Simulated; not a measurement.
# Os: a two-dimensional strain map, part 2 of 2

Aim: for Os, map the energy over biaxial and axial strain.

DFT r2SCAN, scalar-relativistic, plane waves, PAW. The steps go on from the part before.

## 17. Point p = 0.000, q = -0.040

input.yaml reads:

```yaml
crystal:
  lattice:
    - [0.0, 1.945, 1.8672]
    - [1.945, 0.0, 1.8672]
    - [1.945, 1.945, 0.0]
  atoms:
    - { symbol: Os, position: [0.0, 0.0, 0.0] }
basis:
  ecutwfc: 500
kpoints:
  mp_grid: { grid: [20, 20, 20] }
hamiltonian:
  xc: r2scan
scf:
  occupations: { method: gaussian, width: 0.15 }
output:
  forces: true
  stress: true
  eigenvalues: true
```

On the command line:

```bash
$ dft run input.yaml --threads 1 --pin off --max-ram 2560MiB --backend cpu --events-out ev --progress --plain --runs-dir out
```

What it wrote (excerpt; [...] marks lines left out):

```text
Warning: RAYON_NUM_THREADS=1 ignored (pool sized by the plan → 1); use --threads N
[...]
Pseudopotentials: kind: paw
Pseudopotential: Os, paw, valence charge 16, recommended cutoff 500 eV (meta_gga), Os.paw
Functional definition: r2SCAN
[...]
Crystal: 1 atoms, lattice volume = 14.127 Å³
Basis set: ecut = 500 eV, 339 PW (Γ), exchange–correlation on 80×80×96 points (64 copies of the dense FFT grid, shifted against one another)
Bands: 12, of which v1, the nominal top of the filled ones, is band 8 counted from 1 (7 counted from 0)
Symmetry: 16 space group operations
Space group: I4/mmm (ITA 139), of the structure as read, at distance tolerance 2.4e-5 Å
k-points: 641 of 8000
[...]
SCF iter   1: F=—  HF=-11397.445817 eV  |F-HF|=—  |Δ(HF+E_count)|=         —  Δρ=1.01e-2  dr2=5.42e-3  dr2_τ=2.01e-2  ethr=1.77e-3  ⟨swp⟩=5.0  Hψ=40312  notcnv=0
[...]
SCF iter   6: F=-11397.464007 eV  HF=-11397.464007 eV  |F-HF|=2.65e-9  |Δ(HF+E_count)|=   2.17e-7  Δρ=4.97e-6  dr2=1.22e-9  dr2_τ=4.07e-10  ethr=3.68e-10  ⟨swp⟩=2.8  Hψ=29002  notcnv=0
[...]
SCF converged after 6 iterations
Free energy (F): -11397.464007 eV
[...]
E sigma→0 (E₀):  -11397.459098 eV
Entropy (-TS):   -0.009818 eV (-9.818 meV/atom)
Fermi energy:    25.414568 eV
[...]
--- Forces (eV/Å), atoms counted from 1 ---
  atom   1  Os     0.00000000     0.00000000     0.00000000
[...]
--- Stress (GPa, compression-positive) ---
       -6.171729       0.000000       0.000000
        0.000000      -6.171729      -0.000000
        0.000000       0.000000       8.333756
  P = ⅓ Tr σ = -1.3366 GPa (-13.366 kbar)
--- Band table (eV; the first three rows and the last of 641) ---
  k-point 0: bands = ["-63.0986", "-21.3315", "-21.3315", "-21.3188", "14.1650", "22.1366", "22.1366", "22.7467", "25.0305", "25.8101", "39.3389", "44.8327"]
[...]
```

Run time: 6.4 s. Hardware: 1 thread of Intel Xeon 6975P-C (Granite Rapids), shared host; peak memory 0.5 GiB.

## 18. p = 0.000, q = 0.040

Changes to input.yaml since step 17:

```diff
@@ -2,4 +2,4 @@
   lattice:
-    - [0.0, 1.945, 1.8672]
-    - [1.945, 0.0, 1.8672]
+    - [0.0, 1.945, 2.0228]
+    - [1.945, 0.0, 2.0228]
     - [1.945, 1.945, 0.0]
```

On the command line:

```bash
$ dft run input.yaml --threads 1 --pin off --max-ram 2560MiB --backend cpu --events-out ev --progress --plain --runs-dir out
```

What it wrote (excerpt; [...] marks lines left out):

```text
[...]
SCF converged after 6 iterations
Free energy (F): -11397.347617 eV
[...]
E sigma→0 (E₀):  -11397.342217 eV
Entropy (-TS):   -0.010799 eV (-10.799 meV/atom)
Fermi energy:    23.045167 eV
[...]
--- Forces (eV/Å), atoms counted from 1 ---
  atom   1  Os    -0.00000000     0.00000000     0.00000000
[...]
--- Stress (GPa, compression-positive) ---
      -24.928517       0.000000       0.000000
        0.000000     -24.928517       0.000000
        0.000000       0.000000     -35.882221
  P = ⅓ Tr σ = -28.5798 GPa (-285.798 kbar)
--- Band table (eV; the first three rows and the last of 641) ---
  k-point 0: bands = ["-65.3810", "-23.7186", "-23.7028", "-23.7028", "12.4920", "19.9299", "20.4944", "20.4944", "22.6712", "23.3844", "37.0878", "41.8228"]
[...]
```

Wall time 7.2 s (1 thread of Intel Xeon 6975P-C (Granite Rapids), shared host); peak memory 0.53 GiB.

## 19. At p = 0.040, q = -0.080

Changes to input.yaml since step 18:

```diff
@@ -2,5 +2,5 @@
   lattice:
-    - [0.0, 1.945, 2.0228]
-    - [1.945, 0.0, 2.0228]
-    - [1.945, 1.945, 0.0]
+    - [0.0, 2.0228, 1.7894]
+    - [2.0228, 0.0, 1.7894]
+    - [2.0228, 2.0228, 0.0]
   atoms:
```

On the command line:

```bash
$ dft run input.yaml --threads 1 --pin off --max-ram 2560MiB --backend cpu --events-out ev --progress --plain --runs-dir out
```

What it wrote (excerpt; [...] marks lines left out):

```text
[...]
SCF converged after 6 iterations
Free energy (F): -11397.298230 eV
[...]
E sigma→0 (E₀):  -11397.293596 eV
Entropy (-TS):   -0.009270 eV (-9.270 meV/atom)
Fermi energy:    24.367886 eV
[...]
--- Forces (eV/Å), atoms counted from 1 ---
  atom   1  Os     0.00000000     0.00000000    -0.00000000
[...]
--- Stress (GPa, compression-positive) ---
      -26.583953       0.000000       0.000000
        0.000000     -26.583953       0.000000
        0.000000      -0.000000      15.218075
  P = ⅓ Tr σ = -12.6499 GPa (-126.499 kbar)
--- Band table (eV; the first three rows and the last of 641) ---
  k-point 0: bands = ["-64.1177", "-22.4064", "-22.4064", "-22.3697", "13.3993", "20.9839", "20.9839", "22.6105", "23.1899", "25.1926", "38.5781", "42.7358"]
[...]
```

Wall time 6.3 s (1 thread of Intel Xeon 6975P-C (Granite Rapids), shared host); peak memory 0.5 GiB.

## 20. Point p = 0.040, q = 0.000

Changes to input.yaml since step 19:

```diff
@@ -2,4 +2,4 @@
   lattice:
-    - [0.0, 2.0228, 1.7894]
-    - [2.0228, 0.0, 1.7894]
+    - [0.0, 2.0228, 1.945]
+    - [2.0228, 0.0, 1.945]
     - [2.0228, 2.0228, 0.0]
```

On the command line:

```bash
$ dft run input.yaml --threads 1 --pin off --max-ram 2560MiB --backend cpu --events-out ev --progress --plain --runs-dir out
```

What it wrote (excerpt; [...] marks lines left out):

```text
Warning: RAYON_NUM_THREADS=1 ignored (pool sized by the plan → 1); use --threads N
[...]
[... 3 set-up lines as earlier in the session ...]
[...]
Crystal: 1 atoms, lattice volume = 15.917 Å³
Basis set: ecut = 500 eV, 395 PW (Γ), exchange–correlation on 96×96×96 points (64 copies of the dense FFT grid, shifted against one another)
Bands: 12, of which v1, the nominal top of the filled ones, is band 8 counted from 1 (7 counted from 0)
[... 1 set-up line as earlier in the session ...]
Space group: I4/mmm (ITA 139), of the structure as read, at distance tolerance 2.5e-5 Å
k-points: 641 of 8000
[...]
SCF iter   1: F=—  HF=-11397.204692 eV  |F-HF|=—  |Δ(HF+E_count)|=         —  Δρ=8.47e-3  dr2=3.23e-3  dr2_τ=1.22e-2  ethr=1.77e-3  ⟨swp⟩=4.9  Hψ=41192  notcnv=0
[...]
SCF iter   6: F=-11397.218776 eV  HF=-11397.218776 eV  |F-HF|=1.85e-8  |Δ(HF+E_count)|=   1.89e-6  Δρ=1.07e-5  dr2=6.29e-9  dr2_τ=5.73e-10  ethr=6.25e-10  ⟨swp⟩=3.8  Hψ=35117  notcnv=0
[...]
SCF converged after 6 iterations
Free energy (F): -11397.218776 eV
[...]
E sigma→0 (E₀):  -11397.213053 eV
Entropy (-TS):   -0.011447 eV (-11.447 meV/atom)
Fermi energy:    21.939663 eV
[...]
--- Forces (eV/Å), atoms counted from 1 ---
  atom   1  Os     0.00000000     0.00000000    -0.00000000
[...]
--- Stress (GPa, compression-positive) ---
      -41.590578       0.000000       0.000000
        0.000000     -41.590578       0.000000
        0.000000       0.000000     -31.470337
  P = ⅓ Tr σ = -38.2172 GPa (-382.172 kbar)
--- Band table (eV; the first three rows and the last of 641) ---
  k-point 0: bands = ["-66.4417", "-24.8115", "-24.8115", "-24.8022", "11.7298", "19.1892", "19.1892", "19.7011", "21.6004", "22.2292", "36.0325", "40.9596"]
[...]
```

It took 6.9 s on 1 thread of Intel Xeon 6975P-C (Granite Rapids), shared host; peak memory 0.53 GiB.

## 21. p = 0.040, q = 0.080

Changes to input.yaml since step 20:

```diff
@@ -2,4 +2,4 @@
   lattice:
-    - [0.0, 2.0228, 1.945]
-    - [2.0228, 0.0, 1.945]
+    - [0.0, 2.0228, 2.1006]
+    - [2.0228, 0.0, 2.1006]
     - [2.0228, 2.0228, 0.0]
```

On the command line:

```bash
$ dft run input.yaml --threads 1 --pin off --max-ram 2560MiB --backend cpu --events-out ev --progress --plain --runs-dir out
```

What it wrote (excerpt; [...] marks lines left out):

```text
[...]
SCF converged after 6 iterations
Free energy (F): -11396.858477 eV
[...]
E sigma→0 (E₀):  -11396.852084 eV
Entropy (-TS):   -0.012787 eV (-12.787 meV/atom)
Fermi energy:    19.895878 eV
[...]
--- Forces (eV/Å), atoms counted from 1 ---
  atom   1  Os     0.00000000     0.00000000    -0.00000000
[...]
--- Stress (GPa, compression-positive) ---
      -48.994603       0.000000       0.000000
        0.000000     -48.994603       0.000000
        0.000000       0.000000     -56.467771
  P = ⅓ Tr σ = -51.4857 GPa (-514.857 kbar)
--- Band table (eV; the first three rows and the last of 641) ---
  k-point 0: bands = ["-68.4123", "-26.8513", "-26.8400", "-26.8400", "10.3361", "17.2761", "17.7492", "17.7492", "19.5643", "20.1389", "34.0418", "38.3133"]
[...]
```

Wall time 7.3 s (1 thread of Intel Xeon 6975P-C (Granite Rapids), shared host); peak memory 0.55 GiB.

## 22. p = 0.080, q = -0.040

Changes to input.yaml since step 21:

```diff
@@ -2,5 +2,5 @@
   lattice:
-    - [0.0, 2.0228, 2.1006]
-    - [2.0228, 0.0, 2.1006]
-    - [2.0228, 2.0228, 0.0]
+    - [0.0, 2.1006, 1.8672]
+    - [2.1006, 0.0, 1.8672]
+    - [2.1006, 2.1006, 0.0]
   atoms:
```

On the command line:

```bash
$ dft run input.yaml --threads 1 --pin off --max-ram 2560MiB --backend cpu --events-out ev --progress --plain --runs-dir out
```

What it wrote (excerpt; [...] marks lines left out):

```text
[...]
SCF converged after 6 iterations
Free energy (F): -11396.966127 eV
[...]
E sigma→0 (E₀):  -11396.960573 eV
Entropy (-TS):   -0.011107 eV (-11.107 meV/atom)
Fermi energy:    21.032262 eV
[...]
--- Forces (eV/Å), atoms counted from 1 ---
  atom   1  Os     0.00000000    -0.00000000     0.00000000
[...]
--- Stress (GPa, compression-positive) ---
      -53.281272       0.000000       0.000000
        0.000000     -53.281272       0.000000
        0.000000       0.000000     -23.425709
  P = ⅓ Tr σ = -43.3294 GPa (-433.294 kbar)
--- Band table (eV; the first three rows and the last of 641) ---
  k-point 0: bands = ["-67.3250", "-25.7344", "-25.7344", "-25.7022", "11.0900", "18.1832", "18.1832", "19.5471", "20.0517", "21.6864", "35.3469", "39.1603"]
[...]
```

It took 7.2 s on 1 thread of Intel Xeon 6975P-C (Granite Rapids), shared host; peak memory 0.54 GiB.

## 23. Point p = 0.080, q = 0.040

Changes to input.yaml since step 22:

```diff
@@ -2,4 +2,4 @@
   lattice:
-    - [0.0, 2.1006, 1.8672]
-    - [2.1006, 0.0, 1.8672]
+    - [0.0, 2.1006, 2.0228]
+    - [2.1006, 0.0, 2.0228]
     - [2.1006, 2.1006, 0.0]
```

On the command line:

```bash
$ dft run input.yaml --threads 1 --pin off --max-ram 2560MiB --backend cpu --events-out ev --progress --plain --runs-dir out
```

What it wrote (excerpt; [...] marks lines left out):

```text
[...]
SCF converged after 6 iterations
Free energy (F): -11396.636284 eV
[...]
E sigma→0 (E₀):  -11396.629499 eV
Entropy (-TS):   -0.013570 eV (-13.570 meV/atom)
Fermi energy:    18.942521 eV
[...]
--- Forces (eV/Å), atoms counted from 1 ---
  atom   1  Os     0.00000000     0.00000000     0.00000000
[...]
--- Stress (GPa, compression-positive) ---
      -58.102507       0.000000       0.000000
        0.000000     -58.102507       0.000000
        0.000000       0.000000     -51.000003
  P = ⅓ Tr σ = -55.7350 GPa (-557.350 kbar)
--- Band table (eV; the first three rows and the last of 641) ---
  k-point 0: bands = ["-69.3263", "-27.7871", "-27.7871", "-27.7801", "9.6984", "16.6247", "16.6247", "17.0543", "18.6365", "19.1465", "33.1064", "37.5081"]
[...]
```

It took 7.2 s on 1 thread of Intel Xeon 6975P-C (Granite Rapids), shared host; peak memory 0.55 GiB.

## 24. p = -0.040, q = -0.040

Changes to input.yaml since step 23:

```diff
@@ -2,5 +2,5 @@
   lattice:
-    - [0.0, 2.1006, 2.0228]
-    - [2.1006, 0.0, 2.0228]
-    - [2.1006, 2.1006, 0.0]
+    - [0.0, 1.8672, 1.8672]
+    - [1.8672, 0.0, 1.8672]
+    - [1.8672, 1.8672, 0.0]
   atoms:
```

On the command line:

```bash
$ dft run input.yaml --threads 1 --pin off --max-ram 2560MiB --backend cpu --events-out ev --progress --plain --runs-dir out
```

What it wrote (excerpt; [...] marks lines left out):

```text
[...]
SCF converged after 6 iterations
Free energy (F): -11397.361722 eV
[...]
E sigma→0 (E₀):  -11397.356980 eV
Entropy (-TS):   -0.009486 eV (-9.486 meV/atom)
Fermi energy:    28.026925 eV
[...]
--- Forces (eV/Å), atoms counted from 1 ---
  atom   1  Os    -0.00000000     0.00000000     0.00000000
[...]
--- Stress (GPa, compression-positive) ---
       39.105603      -0.000000       0.000000
       -0.000000      39.105603      -0.000000
        0.000000      -0.000000      39.105603
  P = ⅓ Tr σ = 39.1056 GPa (391.056 kbar)
--- Band table (eV; the first three rows and the last of 256) ---
  k-point 0: bands = ["-60.6054", "-18.7025", "-18.7025", "-18.7025", "16.0505", "24.5412", "24.5412", "24.5412", "28.0675", "28.0675", "41.7322", "48.2220"]
[...]
```

It took 2.2 s on 1 thread of Intel Xeon 6975P-C (Granite Rapids), shared host; peak memory 0.41 GiB.

## 25. At p = -0.040, q = 0.040

Changes to input.yaml since step 24:

```diff
@@ -2,4 +2,4 @@
   lattice:
-    - [0.0, 1.8672, 1.8672]
-    - [1.8672, 0.0, 1.8672]
+    - [0.0, 1.8672, 2.0228]
+    - [1.8672, 0.0, 2.0228]
     - [1.8672, 1.8672, 0.0]
```

On the command line:

```bash
$ dft run input.yaml --threads 1 --pin off --max-ram 2560MiB --backend cpu --events-out ev --progress --plain --runs-dir out
```

What it wrote (excerpt; [...] marks lines left out):

```text
[...]
SCF converged after 6 iterations
Free energy (F): -11397.412020 eV
[...]
E sigma→0 (E₀):  -11397.407574 eV
Entropy (-TS):   -0.008893 eV (-8.893 meV/atom)
Fermi energy:    25.468978 eV
[...]
--- Forces (eV/Å), atoms counted from 1 ---
  atom   1  Os     0.00000000     0.00000000    -0.00000000
[...]
--- Stress (GPa, compression-positive) ---
       10.868313       0.000000       0.000000
        0.000000      10.868313       0.000000
        0.000000       0.000000     -20.515758
  P = ⅓ Tr σ = 0.4070 GPa (4.070 kbar)
--- Band table (eV; the first three rows and the last of 641) ---
  k-point 0: bands = ["-63.0473", "-21.3119", "-21.2514", "-21.2514", "14.2038", "21.5632", "22.8454", "22.8454", "24.5906", "26.2808", "39.4741", "43.6287"]
[...]
```

Wall time 8.1 s (1 thread of Intel Xeon 6975P-C (Granite Rapids), shared host); peak memory 0.52 GiB.

## 26. At p = 0.040, q = -0.040

Changes to input.yaml since step 25:

```diff
@@ -2,5 +2,5 @@
   lattice:
-    - [0.0, 1.8672, 2.0228]
-    - [1.8672, 0.0, 2.0228]
-    - [1.8672, 1.8672, 0.0]
+    - [0.0, 2.0228, 1.8672]
+    - [2.0228, 0.0, 1.8672]
+    - [2.0228, 2.0228, 0.0]
   atoms:
```

On the command line:

```bash
$ dft run input.yaml --threads 1 --pin off --max-ram 2560MiB --backend cpu --events-out ev --progress --plain --runs-dir out
```

What it wrote (excerpt; [...] marks lines left out):

```text
Warning: RAYON_NUM_THREADS=1 ignored (pool sized by the plan → 1); use --threads N
[...]
[... 3 set-up lines as earlier in the session ...]
[...]
Crystal: 1 atoms, lattice volume = 15.280 Å³
Basis set: ecut = 500 eV, 371 PW (Γ), exchange–correlation on 96×96×96 points (64 copies of the dense FFT grid, shifted against one another)
Bands: 12, of which v1, the nominal top of the filled ones, is band 8 counted from 1 (7 counted from 0)
[... 2 set-up lines as earlier in the session ...]
k-points: 641 of 8000
[...]
SCF iter   1: F=—  HF=-11397.289732 eV  |F-HF|=—  |Δ(HF+E_count)|=         —  Δρ=9.55e-3  dr2=4.56e-3  dr2_τ=1.42e-2  ethr=1.77e-3  ⟨swp⟩=5.0  Hψ=40614  notcnv=0
[...]
SCF iter   6: F=-11397.304782 eV  HF=-11397.304782 eV  |F-HF|=1.23e-8  |Δ(HF+E_count)|=   4.33e-7  Δρ=8.29e-6  dr2=4.87e-9  dr2_τ=5.91e-10  ethr=6.25e-10  ⟨swp⟩=5.5  Hψ=33707  notcnv=0
[...]
SCF converged after 6 iterations
Free energy (F): -11397.304782 eV
[...]
E sigma→0 (E₀):  -11397.299797 eV
Entropy (-TS):   -0.009970 eV (-9.970 meV/atom)
Fermi energy:    23.093929 eV
[...]
--- Forces (eV/Å), atoms counted from 1 ---
  atom   1  Os     0.00000000     0.00000000     0.00000000
[...]
--- Stress (GPa, compression-positive) ---
      -35.585555       0.000000       0.000000
        0.000000     -35.585555      -0.000000
        0.000000       0.000000     -10.912272
  P = ⅓ Tr σ = -27.3611 GPa (-273.611 kbar)
--- Band table (eV; the first three rows and the last of 641) ---
  k-point 0: bands = ["-65.3289", "-23.6627", "-23.6627", "-23.6374", "12.5256", "20.0337", "20.0337", "21.0859", "22.3771", "23.6813", "37.2241", "41.8300"]
[...]
```

It took 6.5 s on 1 thread of Intel Xeon 6975P-C (Granite Rapids), shared host; peak memory 0.53 GiB.

## 27. Point p = 0.040, q = 0.040

Changes to input.yaml since step 26:

```diff
@@ -2,4 +2,4 @@
   lattice:
-    - [0.0, 2.0228, 1.8672]
-    - [2.0228, 0.0, 1.8672]
+    - [0.0, 2.0228, 2.0228]
+    - [2.0228, 0.0, 2.0228]
     - [2.0228, 2.0228, 0.0]
```

On the command line:

```bash
$ dft run input.yaml --threads 1 --pin off --max-ram 2560MiB --backend cpu --events-out ev --progress --plain --runs-dir out
```

What it wrote (excerpt; [...] marks lines left out):

```text
Warning: RAYON_NUM_THREADS=1 ignored (pool sized by the plan → 1); use --threads N
[...]
[... 3 set-up lines as earlier in the session ...]
[...]
Crystal: 1 atoms, lattice volume = 16.553 Å³
Basis set: ecut = 500 eV, 411 PW (Γ), exchange–correlation on 96×96×96 points (64 copies of the dense FFT grid, shifted against one another)
Bands: 12, of which v1, the nominal top of the filled ones, is band 8 counted from 1 (7 counted from 0)
[... 1 set-up line as earlier in the session ...]
Space group: Fm-3m (ITA 225), of the structure as read, at distance tolerance 2.5e-5 Å
k-points: 256 of 8000
[...]
SCF iter   1: F=—  HF=-11397.049536 eV  |F-HF|=—  |Δ(HF+E_count)|=         —  Δρ=7.52e-3  dr2=2.25e-3  dr2_τ=1.07e-2  ethr=1.77e-3  ⟨swp⟩=4.9  Hψ=16646  notcnv=0
[...]
SCF iter   6: F=-11397.062744 eV  HF=-11397.062744 eV  |F-HF|=2.44e-9  |Δ(HF+E_count)|=   2.80e-6  Δρ=6.61e-6  dr2=3.27e-9  dr2_τ=4.27e-10  ethr=6.25e-10  ⟨swp⟩=4.0  Hψ=14957  notcnv=0
[...]
SCF converged after 6 iterations
Free energy (F): -11397.062744 eV
[...]
E sigma→0 (E₀):  -11397.056047 eV
Entropy (-TS):   -0.013394 eV (-13.394 meV/atom)
Fermi energy:    20.879544 eV
[...]
--- Forces (eV/Å), atoms counted from 1 ---
  atom   1  Os    -0.00000000     0.00000000     0.00000000
[...]
--- Stress (GPa, compression-positive) ---
      -46.007409       0.000000      -0.000000
        0.000000     -46.007409      -0.000000
        0.000000       0.000000     -46.007409
  P = ⅓ Tr σ = -46.0074 GPa (-460.074 kbar)
--- Band table (eV; the first three rows and the last of 256) ---
  k-point 0: bands = ["-67.4631", "-25.8652", "-25.8652", "-25.8652", "11.0030", "18.4355", "18.4355", "18.4355", "20.8557", "20.8557", "34.9782", "40.1127"]
[...]
```

Wall time 3.4 s (1 thread of Intel Xeon 6975P-C (Granite Rapids), shared host); peak memory 0.45 GiB.

## 28. Results of the scan

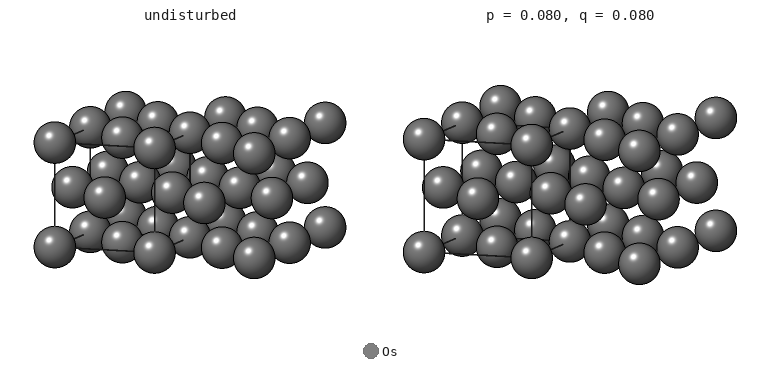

The undisturbed cell and the costliest point of the scan, at one scale, with neighbouring cells.

Energy above the undisturbed cell in meV/atom; points alike by symmetry are filled in, and a dash was not computed:

```csv
p \ q,-0.080,-0.040,0.000,0.040,0.080
-0.080,899.2,553.9,363.4,298.6,330.8
-0.040,283.6,83.7,7.8,33.4,139.6
0.000,71.8,-18.6,0.0,97.8,259.1
0.040,147.1,140.6,226.6,382.6,586.9
0.080,419.4,479.3,614.6,809.1,1045.9
```

Pressure in GPa:

```
 p \ q  -0.080  -0.040  0.000  0.040  0.080
-0.080   138.9   100.4   70.0   46.2   27.8
-0.040    67.3    39.1   17.2    0.4  -12.3
 0.000    19.1    -1.3  -16.9  -28.6  -37.1
 0.040   -12.6   -27.4  -38.2  -46.0  -51.5
 0.080   -32.9   -43.3  -50.7  -55.7  -58.9
```

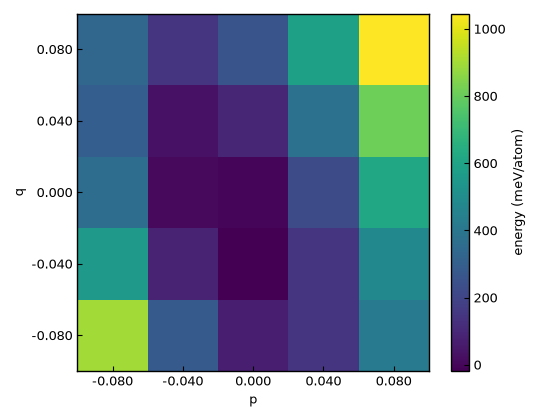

The energy map; blank cells were not computed.

## 29. Summary of results

What follows sums up all 2 parts.

| quantity | value |
| --- | --- |
| highest point | 1045.9 meV/atom at (p, q) = (0.080, 0.080) |
| lowest point away from the origin | -18.6 meV/atom at (0.000, -0.040) |

**Reading.** Of the points run, the lowest is (0.000, -0.040), 18.6 meV/atom below the undisturbed cell, which was taken as given and not relaxed at this level. At |p| = |q| = 0.080, points where p and q have the same sign cost 972.6 meV/atom on average, those of opposite sign 375.1: stretching in the plane is cheaper with a contraction along z. Spin-orbit coupling is left out for Os.
